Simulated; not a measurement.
**ZnGeP2 (P-4m2): phonons and vibrational spectra**

How does ZnGeP2 (P-4m2) vibrate, and is this structure a minimum?

Main program and level: unnamed code; DFT LDA, scalar-relativistic, plane waves, PAW.

## 1. The structure

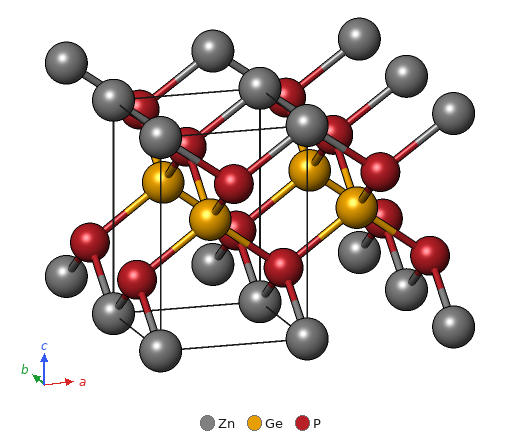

The cell as given, slightly off an axis (zinc grey, germanium orange, phosphorus red). 2×2×1 cells are drawn. Some periodic images of atoms are drawn too.

Coordinates:

```cif
data_structure
_symmetry_space_group_name_H-M 'P 1'
_symmetry_Int_Tables_number 1
_cell_length_a 3.8469
_cell_length_b 3.8469
_cell_length_c 5.5160
_cell_angle_alpha 90.000
_cell_angle_beta 90.000
_cell_angle_gamma 90.000
_cell_volume 81.63
loop_
_atom_site_label
_atom_site_type_symbol
_atom_site_fract_x
_atom_site_fract_y
_atom_site_fract_z
_atom_site_occupancy
Zn1 Zn 0.00000 0.00000 0.00000 1
Ge2 Ge 0.50000 0.50000 0.50000 1
P3 P 0.00000 0.50000 0.24621 1
P4 P 0.50000 0.00000 0.75379 1
```

## 2. Bringing the structure to rest, k-mesh 10×10×6, smearing width 0.1 eV

Harmonic phonons are second derivatives at a point where the forces vanish, and they are wanted at zero stress, so atoms and cell are relaxed first.

Contents of input.yaml:

```yaml
crystal:
  lattice:
    - [3.846949, 0.0, 0.0]
    - [0.0, 3.846949, 0.0]
    - [0.0, 0.0, 5.515971]
  atoms:
    - { symbol: Zn, position: [0.0, 0.0, 0.0] }
    - { symbol: Ge, position: [0.5, 0.5, 0.5] }
    - { symbol: P, position: [0.0, 0.5, 0.24621] }
    - { symbol: P, position: [0.5, 0.0, 0.75379] }
kpoints:
  mp_grid: { grid: [10, 10, 6] }
hamiltonian:
  xc: lda
scf:
  occupations: { method: gaussian, width: 0.1 }
output:
  forces: true
  stress: true
  eigenvalues: true
relax:
  adjacent_minimum: "off"
  f_tol: 0.005
  max_steps: 80
  cell: { stress_tol: 0.05 }
```

The run is started by

```bash
$ dft run input.yaml --threads 4 --pin off --max-ram 7168MiB --backend cpu --events-out ev --progress --plain --runs-dir out
```

Numbers of over 12 decimals in the logs are rounded to 6 here.

The log of the run:

```text
Engine: dft, aarch64-unknown-linux-gnu
Pseudopotentials: kind: paw
Pseudopotential: Zn, paw, valence charge 12, recommended cutoff 420 eV (normal), Zn.paw
Pseudopotential: Ge, paw, valence charge 14, recommended cutoff 420 eV (normal), Ge.paw
Pseudopotential: P, paw, valence charge 5, recommended cutoff 420 eV (normal), P.paw
Functional definition: SPW92
  exchange = slater_x
  correlation = pw_c
Crystal: 4 atoms, lattice volume = 81.631 Å³
Basis set: ecut = 420 eV, 1595 PW (Γ)
Bands: 22, of which v1, the nominal top of the filled ones, is band 18 counted from 1 (17 counted from 0)
Symmetry: 8 space group operations
Space group: P-4m2 (ITA 115), of the structure as read, at distance tolerance 4.3e-5 Å
k-points: 84 of 600 (time reversal used)
Non-local potential: Zn, projectors of the file, l = 0: 2, l = 1: 2, l = 2: 3, l = 3: 1
Non-local potential: Ge, projectors of the file, l = 0: 2, l = 1: 2, l = 2: 3, l = 3: 1
Non-local potential: P, projectors of the file, l = 0: 2, l = 1: 2, l = 2: 2
PAW form: soft (Blöchl's): semilocal exchange-correlation on the pseudo side does not see the compensation charge
PAW frozen core: Zn, regenerated for the run's functional, and the local potential with it (the file was generated under x = pbe(κ = 0.804, μ = 0.219515), c = pbe(β = 0.066725))
PAW frozen core: Ge, regenerated for the run's functional, and the local potential with it (the file was generated under x = pbe(κ = 0.804, μ = 0.219515), c = pbe(β = 0.066725))
PAW frozen core: P, regenerated for the run's functional, and the local potential with it (the file was generated under x = pbe(κ = 0.804, μ = 0.219515), c = pbe(β = 0.066725))
PAW one-centre angular grid: Zn, 590 points (default); XC on 64 Gauss nodes
PAW one-centre angular grid: Ge, 590 points (default); XC on 64 Gauss nodes
PAW one-centre angular grid: P, 110 points (default); XC on 64 Gauss nodes
Initial density: superposition of atomic densities (neutral atoms: chi_scale 0, normalization atom), corrected by the library's trained network
Initial wavefunctions: pseudopotential atomic-orbital guess
Functional: x = slater, c = lda
SCF iter   1: F=—  HF=-8914.593245 eV  |F-HF|=—  |Δ(HF+E_count)|=         —  Δρ=5.44e-3  dr2=1.96e-2  ethr=1.77e-3  ⟨swp⟩=6.2  Hψ=9674  notcnv=0
preconditioner: auto → Kerker (q_TF=auto, 2.380 Å⁻¹)  [metal: Δε(μ)=0.091 eV  Ē_g=9.094 eV  σ=0.100 eV  W_gap=0.45  n_scr=20 (ndim 8)  ℏωp=21.0 eV  f_vac=0.008  D(μ)=0.14/eV (n_scr^D=0)]
SCF iter   2: F=—  HF=-8914.586984 eV  |F-HF|=—  |Δ(HF+E_count)|=   6.26e-3  Δρ=2.91e-3  dr2=7.50e-3  ethr=5.45e-5  ⟨swp⟩=2.3  Hψ=3179  notcnv=0
SCF iter   3: F=—  HF=-8914.585797 eV  |F-HF|=—  |Δ(HF+E_count)|=   1.19e-3  Δρ=1.97e-3  dr2=1.63e-3  ethr=2.08e-5  ⟨swp⟩=2.0  Hψ=2785  notcnv=0
SCF iter   4: F=—  HF=-8914.584826 eV  |F-HF|=—  |Δ(HF+E_count)|=   9.71e-4  Δρ=3.57e-4  dr2=1.91e-4  ethr=4.53e-6  ⟨swp⟩=2.1  Hψ=2793  notcnv=0
SCF iter   5: F=—  HF=-8914.584800 eV  |F-HF|=—  |Δ(HF+E_count)|=   2.57e-5  Δρ=1.39e-4  dr2=3.42e-5  ethr=5.30e-7  ⟨swp⟩=2.9  Hψ=2868  notcnv=0
SCF iter   6: F=—  HF=-8914.584793 eV  |F-HF|=—  |Δ(HF+E_count)|=   6.98e-6  Δρ=6.42e-5  dr2=5.88e-6  ethr=9.49e-8  ⟨swp⟩=2.1  Hψ=3211  notcnv=0
SCF iter   7: F=—  HF=-8914.584793 eV  |F-HF|=—  |Δ(HF+E_count)|=   7.04e-7  Δρ=2.11e-5  dr2=4.06e-7  ethr=1.63e-8  ⟨swp⟩=2.0  Hψ=3380  notcnv=0
SCF iter   8: F=-8914.584793 eV  HF=-8914.584793 eV  |F-HF|=2.79e-8  |Δ(HF+E_count)|=   5.82e-8  Δρ=8.33e-6  dr2=8.08e-8  ethr=2.78e-10  ⟨swp⟩=7.0  Hψ=8956  notcnv=0
SCF 1 converged in 8 iterations: F = -8914.584793 eV  dr2 = 8.08e-8
  greatest PAW one-centre occupation: 0.998 electrons in one spin orbital (limit 2), on the Ge atom at site 1 (counted from 0), in its partial waves of l = 2
relax step   1: F+E_penalty+E_count = -8914.58479258 eV  Δ(F+E_penalty+E_count) = +0.000e0 eV  max|allowed force component| = 1.376e-1 eV/Å  Δτ_max = 0.0000 Å  P = -4.822 GPa  Ω = 81.631 Å³  (8 SCF iters, dr2 threshold 1.00e-7 eV, accepted)
Crystal: 4 atoms, lattice volume = 78.230 Å³
Basis set: ecut = 420 eV, 1507 PW (Γ)
Initial density: handed on by an earlier stage of this run
Initial wavefunctions: those handed on with the density
iter 1 solved again at ethr=2.35e-5 eV; its pass at ethr=3.10e-3 eV (dr2=8.47e-3 eV) is discarded
SCF iter   1: F=—  HF=-8914.660932 eV  |F-HF|=—  |Δ(HF+E_count)|=         —  Δρ=3.47e-3  dr2=8.49e-3  ethr=2.35e-5  ⟨swp⟩=2.0  Hψ=11077  notcnv=0
preconditioner: auto → Kerker (q_TF=auto, 2.397 Å⁻¹)  [metal: Δε(μ)=0.083 eV  Ē_g=14.522 eV  σ=0.100 eV  W_gap=0.43  n_scr=20 (ndim 8)  ℏωp=25.2 eV  f_vac=0.000  D(μ)=0.09/eV (n_scr^D=0)]
SCF iter   2: F=—  HF=-8914.659044 eV  |F-HF|=—  |Δ(HF+E_count)|=   1.89e-3  Δρ=1.45e-3  dr2=2.40e-3  ethr=2.35e-5  ⟨swp⟩=2.0  Hψ=2387  notcnv=0
SCF iter   3: F=—  HF=-8914.658500 eV  |F-HF|=—  |Δ(HF+E_count)|=   5.44e-4  Δρ=1.28e-3  dr2=9.90e-4  ethr=6.68e-6  ⟨swp⟩=2.0  Hψ=2794  notcnv=0
SCF iter   4: F=—  HF=-8914.658152 eV  |F-HF|=—  |Δ(HF+E_count)|=   3.48e-4  Δρ=3.47e-4  dr2=1.36e-4  ethr=2.75e-6  ⟨swp⟩=2.0  Hψ=2667  notcnv=0
SCF iter   5: F=—  HF=-8914.658141 eV  |F-HF|=—  |Δ(HF+E_count)|=   1.11e-5  Δρ=8.95e-5  dr2=8.24e-6  ethr=3.77e-7  ⟨swp⟩=2.9  Hψ=3350  notcnv=0
SCF iter   6: F=—  HF=-8914.658140 eV  |F-HF|=—  |Δ(HF+E_count)|=   9.14e-7  Δρ=4.47e-5  dr2=8.67e-7  ethr=2.29e-8  ⟨swp⟩=2.0  Hψ=3393  notcnv=0
SCF iter   7: F=-8914.658140 eV  HF=-8914.658140 eV  |F-HF|=2.73e-8  |Δ(HF+E_count)|=   2.75e-7  Δρ=2.50e-5  dr2=2.60e-7  ethr=1.11e-9  ⟨swp⟩=6.9  Hψ=9085  notcnv=0
SCF 2 converged in 7 iterations: F = -8914.658140 eV  dr2 = 2.60e-7
relax step   2: F+E_penalty+E_count = -8914.65814046 eV  Δ(F+E_penalty+E_count) = -7.335e-2 eV  max|allowed force component| = 8.121e-2 eV/Å  Δτ_max = 0.0067 Å  P = -1.725 GPa  Ω = 78.230 Å³  energy of the carried Pulay correction = +1.079e-3 eV  (7 SCF iters, dr2 threshold 4.00e-7 eV, accepted)
Crystal: 4 atoms, lattice volume = 76.447 Å³
Basis set: ecut = 420 eV, 1475 PW (Γ)
iter 1 solved again at ethr=7.82e-6 eV; its pass at ethr=3.10e-3 eV (dr2=2.81e-3 eV) is discarded
SCF iter   1: F=—  HF=-8914.668932 eV  |F-HF|=—  |Δ(HF+E_count)|=         —  Δρ=2.21e-3  dr2=2.97e-3  ethr=7.82e-6  ⟨swp⟩=2.0  Hψ=10624  notcnv=0
preconditioner: auto → Resta (q_TF=auto, 2.406 Å⁻¹)  ε∞=4.0  [insulator: Δε(μ)=0.128 eV  Ē_g=14.624 eV  σ=0.100 eV  W_gap=0.62  n_scr=20 (ndim 8)  ℏωp=25.5 eV  f_vac=0.000  D(μ)=0.07/eV (n_scr^D=0)  ε∞_Penn≈4.0]
SCF iter   2: F=—  HF=-8914.668217 eV  |F-HF|=—  |Δ(HF+E_count)|=   7.15e-4  Δρ=7.40e-4  dr2=5.53e-4  ethr=7.82e-6  ⟨swp⟩=2.1  Hψ=2613  notcnv=0
SCF iter   3: F=—  HF=-8914.668047 eV  |F-HF|=—  |Δ(HF+E_count)|=   1.70e-4  Δρ=6.80e-4  dr2=2.54e-4  ethr=1.54e-6  ⟨swp⟩=2.0  Hψ=2802  notcnv=0
SCF iter   4: F=—  HF=-8914.667972 eV  |F-HF|=—  |Δ(HF+E_count)|=   7.56e-5  Δρ=1.32e-4  dr2=1.72e-5  ethr=7.06e-7  ⟨swp⟩=2.0  Hψ=2552  notcnv=0
SCF iter   5: F=—  HF=-8914.667972 eV  |F-HF|=—  |Δ(HF+E_count)|=   1.09e-7  Δρ=4.48e-5  dr2=1.45e-6  ethr=4.77e-8  ⟨swp⟩=2.9  Hψ=3439  notcnv=0
SCF iter   6: F=-8914.667971 eV  HF=-8914.667972 eV  |F-HF|=2.58e-7  |Δ(HF+E_count)|=   1.06e-7  Δρ=1.53e-5  dr2=1.22e-7  ethr=1.11e-9  ⟨swp⟩=7.2  Hψ=9134  notcnv=0
SCF 3 converged in 6 iterations: F = -8914.667971 eV  dr2 = 1.22e-7
relax step   3: F+E_penalty+E_count = -8914.66797136 eV  Δ(F+E_penalty+E_count) = -9.831e-3 eV  max|allowed force component| = 7.316e-3 eV/Å  Δτ_max = 0.0080 Å  P = +0.228 GPa  Ω = 76.447 Å³  energy of the carried Pulay correction = +1.664e-3 eV  (6 SCF iters, dr2 threshold 4.00e-7 eV, accepted)
[...]
relax step   4: F+E_penalty+E_count = -8914.66805137 eV  Δ(F+E_penalty+E_count) = -8.001e-5 eV  max|allowed force component| = 2.661e-3 eV/Å  Δτ_max = 0.0006 Å  P = -0.006 GPa  Ω = 76.649 Å³  energy of the carried Pulay correction = +1.597e-3 eV  (5 SCF iters, dr2 threshold 1.50e-7 eV, accepted)
Initial wavefunctions: pseudopotential atomic-orbital guess (no wavefunctions were taken with the density)
iter 1 solved again at ethr=1.80e-7 eV; its pass at ethr=3.10e-3 eV (dr2=6.49e-5 eV) is discarded
SCF iter   1: F=—  HF=-8914.666599 eV  |F-HF|=—  |Δ(HF+E_count)|=         —  Δρ=7.01e-5  dr2=6.02e-7  ethr=1.80e-7  ⟨swp⟩=4.4  Hψ=15826  notcnv=0
preconditioner: auto → Resta (q_TF=auto, 2.405 Å⁻¹)  ε∞=4.0  [insulator: Δε(μ)=0.114 eV  Ē_g=14.624 eV  σ=0.100 eV  W_gap=0.57  n_scr=20 (ndim 8)  ℏωp=25.4 eV  f_vac=0.002  D(μ)=0.08/eV (n_scr^D=0)  ε∞_Penn≈4.0]
SCF iter   2: F=—  HF=-8914.666597 eV  |F-HF|=—  |Δ(HF+E_count)|=   1.43e-6  Δρ=5.60e-5  dr2=9.19e-7  ethr=1.67e-9  ⟨swp⟩=2.1  Hψ=3386  notcnv=0
SCF iter   3: F=—  HF=-8914.666597 eV  |F-HF|=—  |Δ(HF+E_count)|=   1.07e-7  Δρ=1.61e-5  dr2=5.34e-8  ethr=1.67e-9  ⟨swp⟩=2.0  Hψ=2762  notcnv=0
SCF iter   4: F=—  HF=-8914.666597 eV  |F-HF|=—  |Δ(HF+E_count)|=   6.70e-8  Δρ=5.47e-6  dr2=1.49e-8  ethr=1.48e-10  ⟨swp⟩=2.0  Hψ=2879  notcnv=0
SCF iter   5: F=—  HF=-8914.666597 eV  |F-HF|=—  |Δ(HF+E_count)|=   7.24e-9  Δρ=1.77e-6  dr2=1.10e-9  ethr=4.14e-11  ⟨swp⟩=2.0  Hψ=3368  notcnv=0
SCF iter   6: F=—  HF=-8914.666597 eV  |F-HF|=—  |Δ(HF+E_count)|=   1.34e-9  Δρ=3.95e-7  dr2=8.80e-11  ethr=3.05e-12  ⟨swp⟩=2.0  Hψ=3366  notcnv=0
SCF iter   7: F=-8914.666597 eV  HF=-8914.666597 eV  |F-HF|=0.00e0  |Δ(HF+E_count)|=  9.09e-12  Δρ=8.96e-8  dr2=3.45e-12  ethr=1.00e-12  ⟨swp⟩=6.5  Hψ=8702  notcnv=0
SCF 5 converged in 7 iterations: F = -8914.666597 eV  dr2 = 3.45e-12
relax step   5: F+E_penalty+E_count = -8914.66659735 eV  Δ(F+E_penalty+E_count) = +1.454e-3 eV  max|allowed force component| = 2.525e-3 eV/Å  Δτ_max = 0.0000 Å  P = -0.014 GPa  Ω = 76.649 Å³  stress off target by 1.54e-2 GPa  SCF on the basis re-selected at this cell (its energy is not comparable with the rows above)  (7 SCF iters)
basis re-selected at this cell: Δ(F+E_penalty+E_count) = +1.454e-3 eV, ΔP = -0.008 GPa vs the last step (what re-selecting the basis moved, of the pressure what is left beyond the Pulay correction that the steps carried, after the strain that the cell walked since its last selection, with what the two solves' SCF thresholds leave and, on support functions, any second-order correction that the steps lacked; it is no m [...]
SCF converged after 7 iterations
Free energy (F): -8914.666597 eV
Harris-Foulkes:  -8914.666597 eV  (|F-HF|=0.00e0)
Internal energy: -8914.666205 eV  (E = F + TS)
E sigma→0 (E₀):  -8914.666401 eV
Entropy (-TS):   -0.000392 eV (-0.098 meV/atom)
Fermi energy:    7.906699 eV
--- Per-component energies (eV) ---
  E_band       = -135.594050
  E_kinetic    = 386.348044
  E_local      = -4580.935490  (includes V_loc(G=0)·N_el)
  E_nonlocal   = 1105.684155
  E_hartree    = 1960.818563
  E_xc         = -335.045152
  E_vxc        = -242.850091  (∫ρ·V_xc dr)
  E_paw        = -4774.129676  (= ΣΔE_a)
  E_vpaw       = -725.477795  (= ΣTr[D̂ρ^β])
  E_aug_tail   = -0.000088  (compensation charges beyond the density's cutoff)
  E_ewald      = -2681.106732
  E_core_change = 3.700171  (= ΣΔE_core)
  E_smearing   = -0.000392  (= −TS)
  E_closure    = 0.000000  (closes the sum)
  Σ components = -8914.666597   (vs F -8914.666597, Δ=0.00e0)
--- Forces (eV/Å), atoms counted from 1 ---
  atom   1  Zn     0.00000000     0.00000000     0.00000000
  atom   2  Ge     0.00000000     0.00000000     0.00000000
  atom   3  P     -0.00000000     0.00000000    -0.00252458
  atom   4  P     -0.00000000     0.00000000     0.00252458
  max |Σ_I F_I| component: 3.82e-16 eV/Å
--- Stress (GPa, compression-positive) ---
       -0.015380       0.000000       0.000000
        0.000000      -0.015380       0.000000
        0.000000       0.000000      -0.011745
  P = ⅓ Tr σ = -0.0142 GPa (-0.142 kbar)
--- Band table (eV; the first three rows and the last of 84) ---
  k-point 0: bands = [... 14 lower, 4.3606, 7.6265, 7.8332, 7.8332, 8.1372, 8.5996, 10.5634, 11.0172]
  k-point 1: bands = [... 14 lower, 4.4690, 6.6336, 7.4586, 7.4586, 8.4954, 8.8528, 11.0894, 11.3582]
  k-point 2: bands = [... 14 lower, 4.7437, 5.2602, 6.7920, 6.7920, 8.6436, 9.1729, 11.2134, 12.0024]
  k-point 83: bands = [... 14 lower, 3.1508, 3.7388, 3.7388, 4.3164, 11.0538, 11.8290, 11.8290, 12.7767]
--- Relaxed structure (4 steps of the walk, 4 accepted, 1 SCFs on fresh bases) ---
  F+E_penalty+E_count = -8914.66659735 eV   max|allowed force component| = 2.525e-3 eV/Å   (the final SCF, on the basis selected at the relaxed cell)
  cell:  # Å, volume = 76.6489 Å³
    - [3.769474, 0.0, 0]
    - [0.0, 3.769474, 0.0]
    - [0, 0.0, 5.394415]
  atoms:
    - { symbol: Zn, position: [0, 0.0, 0] }
    - { symbol: Ge, position: [0.500000, 0.500000, 0.500000] }
    - { symbol: P, position: [0, 0.500000, 0.243672] }
    - { symbol: P, position: [0.500000, 0.0, 0.756328] }
```

Wall time 53 s (4 threads of Arm Neoverse N1, shared host); peak memory 0.45 GiB; 3.1 min of CPU time.

Relaxation path:

| step | energy less that of the first step (eV) | largest force component (eV/Å) | pressure (GPa) | volume (Å³) |
| --- | --- | --- | --- | --- |
| 1 | 0.0000 | 0.1376 | -4.82 | 81.63 |
| 2 | -0.0733 | 0.0812 | -1.72 | 78.23 |
| 3 | -0.0832 | 0.0073 | 0.23 | 76.45 |
| 4 | -0.0833 | 0.0027 | -0.01 | 76.65 |
| 5* | -0.0818 | 0.0025 | -0.01 | 76.65 |

Relaxation steps marked * repeat the geometry before them on a plane-wave basis chosen anew for their cell, so energy and pressure can jump there.

Forces are held to the 8 operations that the run works with; a distortion that breaks them can't arise in this run.

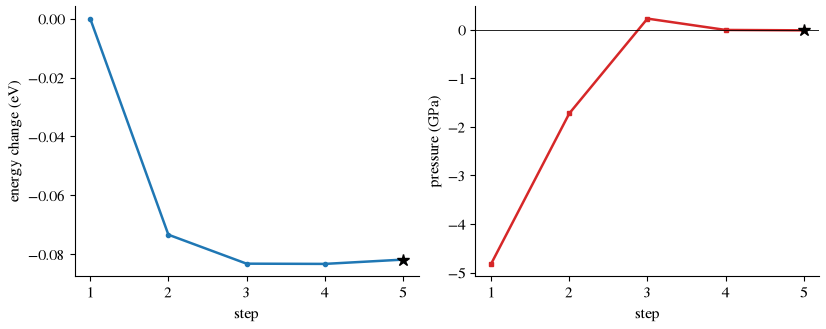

Energy and pressure along the relaxation. Stars mark steps on a basis chosen anew.

| conventional cell, symmetrised | before | after | change |
| --- | --- | --- | --- |
| a (Å) | 3.847 | 3.769 | -2.0 % |
| b (Å) | 3.847 | 3.769 | -2.0 % |
| c (Å) | 5.516 | 5.394 | -2.2 % |
| volume (Å³/atom) | 20.41 | 19.16 | -6.1 % |

The atoms that moved most (Å, as changes of fractional coordinates times the final cell):

| atom | dx | dy | dz | length |
| --- | --- | --- | --- | --- |
| P3 | 0.000 | 0.000 | -0.014 | 0.014 |
| P4 | 0.000 | 0.000 | 0.014 | 0.014 |

Final coordinates:

```cif
data_structure
_symmetry_space_group_name_H-M 'P 1'
_symmetry_Int_Tables_number 1
_cell_length_a 3.7695
_cell_length_b 3.7695
_cell_length_c 5.3944
_cell_angle_alpha 90.000
_cell_angle_beta 90.000
_cell_angle_gamma 90.000
_cell_volume 76.65
loop_
_atom_site_label
_atom_site_type_symbol
_atom_site_fract_x
_atom_site_fract_y
_atom_site_fract_z
_atom_site_occupancy
Zn1 Zn 0.00000 0.00000 0.00000 1
Ge2 Ge 0.50000 0.50000 0.50000 1
P3 P 0.00000 0.50000 0.24367 1
P4 P 0.50000 0.00000 0.75633 1
```

This step gave:

* pressure: -0.01417 GPa
* volume per atom: 19.16 Å³
* gap on the k-mesh: 0.1144 eV
* direct gap on mesh: 0.3039 eV

In this step the volume went from 20.41 to 19.16 Å³/atom.

## 3. Relaxation, k-mesh 8×8×6, smearing width 0.01 eV

The relaxation is repeated from its end, on the mesh and smearing that suit the cell and gap now reached.

input.yaml, the sections that differ from step 2:

```yaml
crystal:
  lattice:
    - [3.7694737126, 0.0, 0.0]
    - [0.0, 3.7694737126, 0.0]
    - [0.0, 0.0, 5.3944150171]
  atoms:
    - { symbol: Zn, position: [0.0, 0.0, 0.0] }
    - { symbol: Ge, position: [0.5, 0.5, 0.5] }
    - { symbol: P, position: [0.0, 0.5, 0.2436724251] }
    - { symbol: P, position: [0.5, 0.0, 0.7563275749] }
kpoints:
  mp_grid: { grid: [8, 8, 6] }
scf:
  occupations: { method: gaussian, width: 0.01 }
# hamiltonian, output, relax: as in step 2
```

The log of the run:

```text
[...]
Crystal: 4 atoms, lattice volume = 76.649 Å³
Basis set: ecut = 420 eV, 1475 PW (Γ)
Bands: 22, of which v1, the nominal top of the filled ones, is band 18 counted from 1 (17 counted from 0)
Symmetry: 8 space group operations
[...]
k-points: 60 of 384 (time reversal used)
[...]
--- Relaxed structure (2 steps of the walk, 2 accepted, 1 SCFs on fresh bases) ---
[...]
cell:  # Å, volume = 76.6325 Å³
    - [3.769765, 0, 0]
    - [0, 3.769765, 0]
    - [0, 0, 5.392426]
  atoms:
    - { symbol: Zn, position: [0, 0, 0.0] }
    - { symbol: Ge, position: [0.5, 0.5, 0.5] }
    - { symbol: P, position: [0, 0.5, 0.243673] }
    - { symbol: P, position: [0.5, 0, 0.756327] }
[key lines of the parts left out:]
SCF converged after 4 iterations
Free energy (F): -8914.664540 eV
Fermi energy:    7.893318 eV
P = ⅓ Tr σ = -0.0101 GPa (-0.101 kbar)
```

Wall time 23 s (4 threads); peak memory 0.41 GiB; 72 s of CPU time.

Little changed from the start: no atom moved by 0.005 Å and no cell edge by 0.1 %.

This step gave:

- pressure: -0.01009 GPa
- gap on the k-mesh: 0.1139 eV
- direct gap on mesh: 0.3024 eV

In this step the volume went from 19.16 to 19.16 Å³/atom.

## 4. Tight relaxation

Phonons need a cell at rest on their own settings, so the relaxation is repeated with tight tolerances on forces and stress, using the mesh and the filling of the phonon run that follows.

input.yaml, the sections that differ from step 3:

```yaml
crystal:
  lattice:
    - [3.7697648965, 0.0, 0.0]
    - [0.0, 3.7697648965, 0.0]
    - [0.0, 0.0, 5.3924264937]
  atoms:
    - { symbol: Zn, position: [0.0, 0.0, 0.0] }
    - { symbol: Ge, position: [0.5, 0.5, 0.5] }
    - { symbol: P, position: [0.0, 0.5, 0.2436732855] }
    - { symbol: P, position: [0.5, 0.0, 0.7563267145] }
relax:
  adjacent_minimum: "off"
  f_tol: 0.001
  max_steps: 60
  cell: { stress_tol: 0.01 }
# kpoints, hamiltonian, scf, output: as in step 3
```

The log of the run:

```text
[...]
Crystal: 4 atoms, lattice volume = 76.632 Å³
Basis set: ecut = 420 eV, 1475 PW (Γ)
Bands: 22, of which v1, the nominal top of the filled ones, is band 18 counted from 1 (17 counted from 0)
Symmetry: 8 space group operations
[...]
k-points: 60 of 384 (time reversal used)
[...]
--- Relaxed structure (2 steps of the walk, 2 accepted, 1 SCFs on fresh bases) ---
[...]
cell:  # Å, volume = 76.6269 Å³
    - [3.769626, 0.0, 0]
    - [0.0, 3.769626, 0.0]
    - [0, 0.0, 5.392434]
  atoms:
    - { symbol: Zn, position: [0, 0.0, 0] }
    - { symbol: Ge, position: [0.5, 0.5, 0.5] }
    - { symbol: P, position: [0, 0.5, 0.243658] }
    - { symbol: P, position: [0.5, 0.0, 0.756342] }
[key lines of the parts left out:]
SCF converged after 5 iterations
Free energy (F): -8914.664535 eV
Fermi energy:    7.894441 eV
P = ⅓ Tr σ = -0.0039 GPa (-0.039 kbar)
```

It took 26 s on 4 threads; peak memory 0.41 GiB.

Little changed from the start: no atom moved by 0.005 Å and no cell edge by 0.1 %.

Numbers from this step:

| Item | Value |
| --- | --- |
| pressure | -0.003924 GPa |
| gap on the k-mesh | 0.1140 eV |
| direct gap on mesh | 0.3027 eV |

The largest force component left is 0.40 meV/Å and the pressure is -0.004 GPa, within the tolerances set. The cell now holds 19.16 Å³/atom.

(Part 1 of 2 ends here.)

[Logs are printed without paths, hosts, clocks, repeated set-up lines and the standing remarks that a program may print on its own settings, such as how far it seeks lower states.]

[Hosts, paths, dates, database ids (printed as entryN), source tags and the programs' standing remarks are cut or masked in the printed files.]
